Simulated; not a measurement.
# CaO (Fm-3m): C_Ca, q = 0, part 2 of 2

Wanted: the geometry of C_Ca at charge 0 in CaO (Fm-3m), and the states that it brings. We take a cell of 54 host atoms with 1 Ca taken out and 1 C put in.

Plane-wave PAW DFT, r2SCAN; relaxation and single points of a defect supercell.

So far. Step 2 (Relaxation, r2SCAN): Among the atoms that came to bonding distance: O44–C51 1.20 Å (from 2.40).

### Step 3. Single point on the relaxed structure

Level of this step: plane-wave PAW DFT, r2SCAN; single point of a neutral defect supercell on the structure relaxed with r2SCAN; PAW set soft_1.

Defect states can disperse in a cell of this size, so the energy is taken again at a 2×2×2 shifted mesh, on the relaxed structure. This run also reports how far each state near the gap is spread.

The sampling is now a 2×2×2 shifted mesh.

File q0.point/input.yaml:

```yaml
crystal:
  checkpoint: "../q0.relax.run"
  host: checkpoint
basis:
  ecutwfc: 500
  xc_grid: 2
hamiltonian:
  xc: r2scan
  pseudopotentials: { kind: paw, paw: { folder: soft_1 } }
kpoints:
  mp_grid: { grid: [2, 2, 2], shift: [0.5, 0.5, 0.5] }
scf:
  occupations: { method: fermi_dirac, width: 0.01 }
  max_iter: 80
output:
  forces: true
  eigenvalues: true
  charged_corrections:
    epsilon: 3.85
    static_epsilon: 16.67
    defect_position: [0.666667, 0.666667, 0.333333]
  eigenstates: { localisation: true }
  populations: true
  band_densities: [{ bands: [v1, v1] }, { bands: [c1, c1] }]
  write_density: true
  write_potential: true
  volumetric_format: npy
checkpoint:
  read: "../q0.relax.run"
  write: "../q0.point.run"
  compress: false
  write_wavefunctions: false
  write_every: 100000
```

The run is started by

```console
> dft run input.yaml --threads 4 --pin off --max-ram 15073MiB --backend cpu --events-out ev --progress --plain --runs-dir out
```

Numbers of over 12 decimals in the logs are rounded to 6 here.

What it wrote:

```text
[...]
crystal.checkpoint: the structure is that of <dir>, a `relax` run, at its step 13: its result, under r2scan at a charge of 0 e; 54 atoms read, 0 with a starting moment; crystal.structure_sha256 for this input is
[...]
Crystal: 54 atoms, lattice volume = 744.345 Å³
Basis set: ecut = 500 eV, 18883 PW (Γ), exchange–correlation on 150×150×150 points (8 copies of the dense FFT grid, shifted against one another)
Bands: 267, of which v1, the nominal top of the filled ones, is band 213 counted from 1 (212 counted from 0)
Symmetry: 1 space group operations
[...]
k-points: 4 of 8 (time reversal used)
[...]
Stability of the state it starts from, as read at its close in the unpolarized treatment: not read negative (Ritz values of 1 − χ₀K, real part plus size of imaginary part, from 1.1 to 1.9, by its mixing steps under no symmetry)
[...]
SCF iter   6: F=-63061.496094 eV  HF=-63061.496094 eV  |F-HF|=9.36e-9  |Δ(HF+E_count)|=   1.96e-7  Δρ=2.66e-6  dr2=3.95e-8  dr2_τ=5.34e-9  ethr=2.35e-11  ⟨swp⟩=22.0  Hψ=8273  notcnv=0
SCF 1 converged in 6 iterations: F = -63061.496094 eV  dr2 = 3.95e-8
[...]
SCF converged after 6 iterations
Free energy (F): -63061.496094 eV
[...]
Internal energy: -63061.496094 eV  (E = F + TS)
E sigma→0 (E₀):  -63061.496094 eV
Fermi energy:    9.162444 eV
[...]
--- Forces (eV/Å), atoms counted from 1 ---
  atom   1  Ca    -0.00260949    -0.00218912    -0.00069483
  atom   2  O     -0.01382834    -0.00370582    -0.00118743
  [... 18 atoms left out ...]
  atom  21  Ca     0.00410130     0.00498200     0.00315756
  [... 6 atoms left out ...]
  atom  28  O     -0.00733945    -0.00159318    -0.00591040
  [... 3 atoms left out ...]
  atom  32  O     -0.00386604    -0.00413899    -0.00162480
  [... 1 atom left out ...]
  atom  34  O     -0.00955541    -0.00255973    -0.00760928
  [... 4 atoms left out ...]
  atom  39  Ca     0.00948541     0.00012492     0.01174255
  [... 4 atoms left out ...]
  atom  44  O     -0.03795524    -0.01253093    -0.02555404
  [... 1 atom left out ...]
  atom  46  O      0.00009564     0.00140269     0.00010523
  [... 3 atoms left out ...]
  atom  50  O      0.00330911     0.00014178    -0.00128904
  atom  51  C      0.00174136     0.00000663    -0.00061271
  [... 1 atom left out ...]
  atom  53  Ca     0.00729077     0.00478414     0.00183819
  [... 1 atom left out ...]
  max |Σ_I F_I| component: 5.65e-2 eV/Å
--- Band table (eV) ---
[...]
[... further k-points left out ...]
--- Löwdin populations: 54 sites ---
  site symbol       q [e]
     0     Ca      8.3349
     1      O      7.3637
  [... 18 atoms left out ...]
    20     Ca      8.3313
  [... 6 atoms left out ...]
    27      O      7.3168
  [... 3 atoms left out ...]
    31      O      7.3161
  [... 1 atom left out ...]
    33      O      7.3688
  [... 4 atoms left out ...]
    38     Ca      8.3313
  [... 4 atoms left out ...]
    43      O      6.4212
  [... 1 atom left out ...]
    45      O      7.3149
  [... 3 atoms left out ...]
    49      O      7.3142
    50      C      3.7824
  [... 1 atom left out ...]
    52     Ca      8.3313
  [... 1 atom left out ...]
  spilling = 0.018299 (of n_electrons = 426.000000)
--- Band densities, each state counted as filled ---
  window                                       electrons  max residual (eV)  cut levels
  bands: [v1, v1]                               2.000000             3.5e-9           0
  bands: [c1, c1]                               2.000000             2.7e-4           0
```

Wall time 1.8 min (4 threads of Arm Neoverse V1, shared host); peak memory 4.6 GiB; 6.5 min of CPU time.

Under r2SCAN at a 2×2×2 shifted mesh the largest force component on this structure is 0.04 eV/Å.

From eigenstates.tsv, first k-point; energies on the run's zero. The participation number counts the atoms that a state is spread over, of 54; bands count from 0.

```csv
spin,band,energy (eV),occupation,participation,largest share on,share
both,207,6.958,2.00,21.2,O34,0.08
both,208,6.992,2.00,12.0,O28,0.14
both,209,7.042,2.00,8.1,O34,0.32
both,210,7.158,2.00,10.2,O34,0.28
both,211,7.202,2.00,16.6,O28,0.09
both,212,7.326,2.00,9.3,O46,0.15
both,213,10.998,0.00,2.7,C51,0.58
both,214,11.008,0.00,2.7,C51,0.58
both,215,11.966,0.00,39.2,Ca27,0.04
both,216,12.011,0.00,43.2,Ca5,0.03
both,217,12.040,0.00,44.7,Ca41,0.04
```

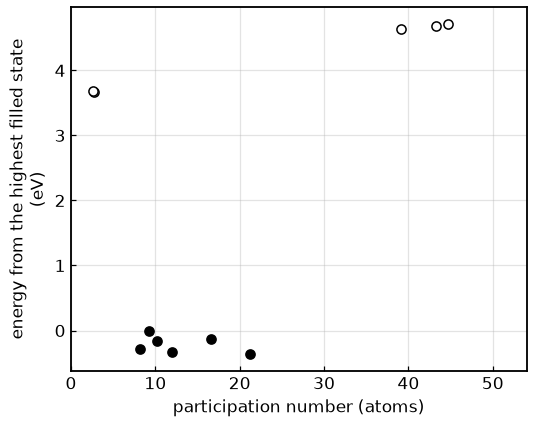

States next to the filling edge at the first k-point: energy against spread. Filled marks are occupied, open marks empty.

Under r2SCAN at the first k-point of a 2×2×2 shifted mesh, the highest filled state is spread over 9 of 54 atoms, and the lowest empty one, 3.67 eV above it, is spread over 3 of 54 atoms.

Löwdin populations of the atoms near the centre, and their excess over far atoms of the same element, which can also hold differences between inequivalent host sites (the log counts sites from 0):

```csv
atom,distance from the centre (Å),electrons,excess
C51,0.57,3.782,-
O44,1.76,6.421,-0.944
O50,2.55,7.314,-0.051
O46,2.56,7.315,-0.051
O32,2.56,7.316,-0.049
O28,2.56,7.317,-0.049
O34,2.59,7.369,0.003
Ca39,3.27,8.331,-0.004
```

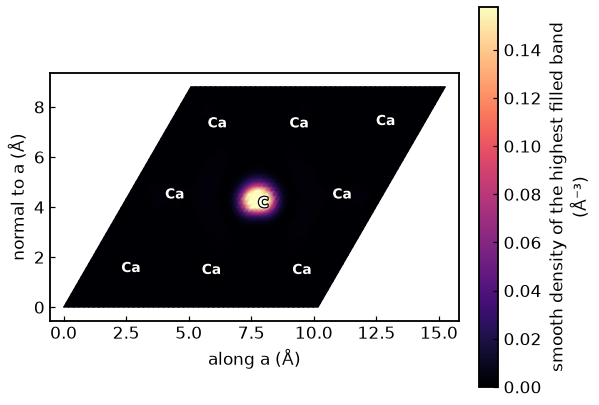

Smooth density of the highest filled band in the ac plane at fractional y = 0.667, through the centre, with atoms of Ca and C within 0.45 Å of it.

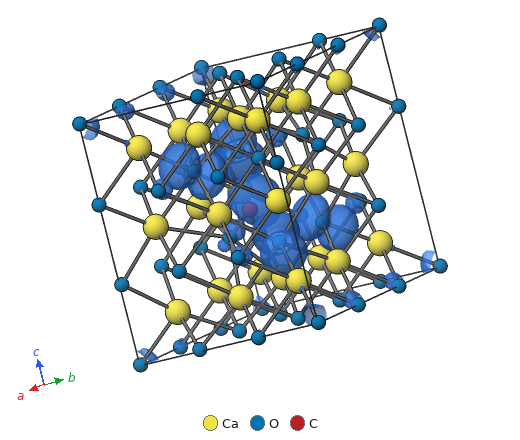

Surface of smooth density of the highest filled band = 0.019 Å⁻³, which holds about 70 % of the integral of its size. Bonds to atoms that aren't drawn are left out.

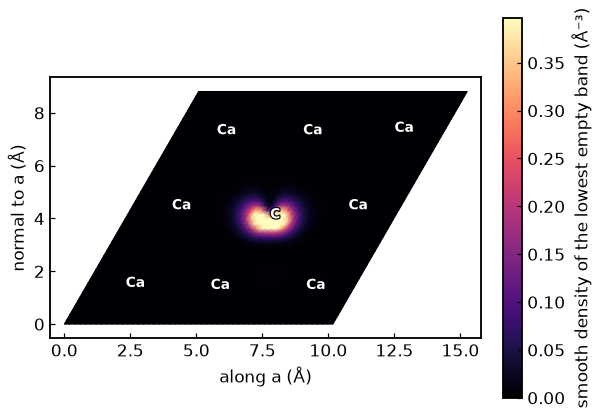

Smooth density of the lowest empty band in the ac plane at fractional y = 0.667, through the centre, with atoms of Ca and C within 0.45 Å of it.

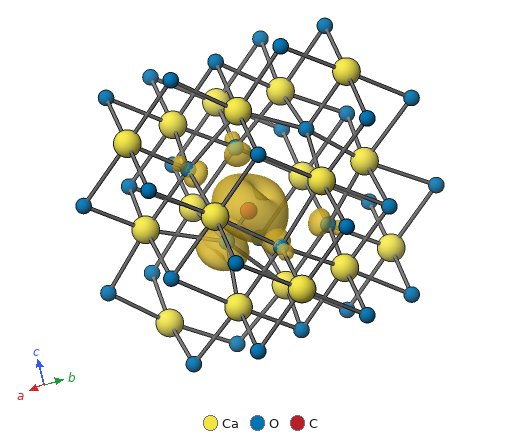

Surface of smooth density of the lowest empty band = 0.041 Å⁻³, which holds about 70 % of the integral of its size. Atoms within 5.5 Å of the centre are drawn.

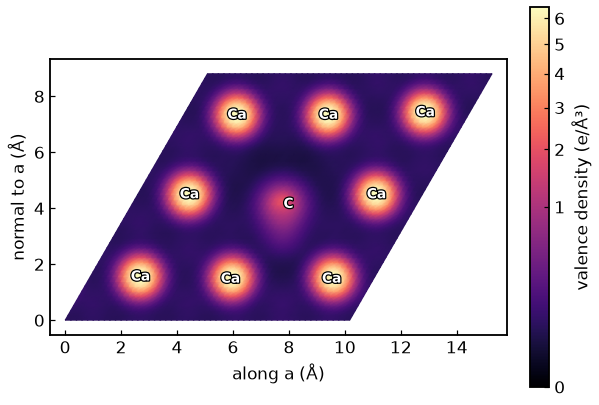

Valence density in the ac plane at fractional y = 0.667, through the centre, with atoms of Ca and C within 0.45 Å of it. It is the smooth field of the valence electrons, not physical close to the nuclei. The colour scale is stretched toward low values.

From the caveats of place-levels on the r2SCAN run of this state at a 2×2×2 shifted mesh, each cut to its opening words:

- charge 0: its alignment with the host at atomic sites is doubtful: the cell is too small to show whether the defect's potential has decayed: take a larger one

### Step 4. Results

| Quantity | Value |
| --- | --- |
| charge | 0 |
| total moment | none, the run has no spin polarisation |
| energy gained in the first finished relaxation of this state as set up | 4.35 eV, from the randomly displaced start |
| largest displacement from the ideal sites | 0.64 Å |
| neighbours of C51 | O 1.20, O 2.60, O 2.61, O 2.62, O 2.62, Ca 3.13, Ca 3.13, Ca 3.14, Ca 3.14, O 3.16 Å |
| move of C51 off its site | 0.56 Å |
| highest filled state at the first k-point | spread over 9 of 54 atoms |
| lowest empty state at the first k-point | 3.67 eV above it, spread over 3 of 54 atoms |

In words: At charge 0 the cell relaxes by 4.35 eV from its start (a figure that depends in part on that start) in its first finished relaxation; after the last one (r2SCAN) atoms stand up to 0.64 Å from the ideal sites; at the first k-point the highest filled state is spread over 9 of 54 atoms and the lowest empty one lies 3.67 eV above it. place-levels (r2SCAN) holds charge 0 at 0 μB, and puts (+1/0) at 1.95 eV (no change of the lowest state) and (0/−1) at 2.97 eV above the valence top, with a gap of 4.20 eV. The energy fell by 4.354 eV from the randomly displaced start; against the sites as typed, O44 ends farthest off, by 0.64 Å, once the mean shift is taken out. Keep in mind: r2SCAN makes the gap too small and tends to spread out bound carriers.

[Logs are printed without paths, hosts, clocks, repeated set-up lines and the standing remarks that a program may print on its own settings, such as how far it seeks lower states.]

[Hosts, paths, dates, database ids (printed as entryN), source tags and the programs' standing remarks are cut or masked in the printed files.]

[A defect's name tells the site on which it was built; relaxed atoms can leave that site.]

[For some hosts the program warned that the k-mesh of the response run may be too coarse for force constants and the static dielectric constant; such warnings are not shown here.]
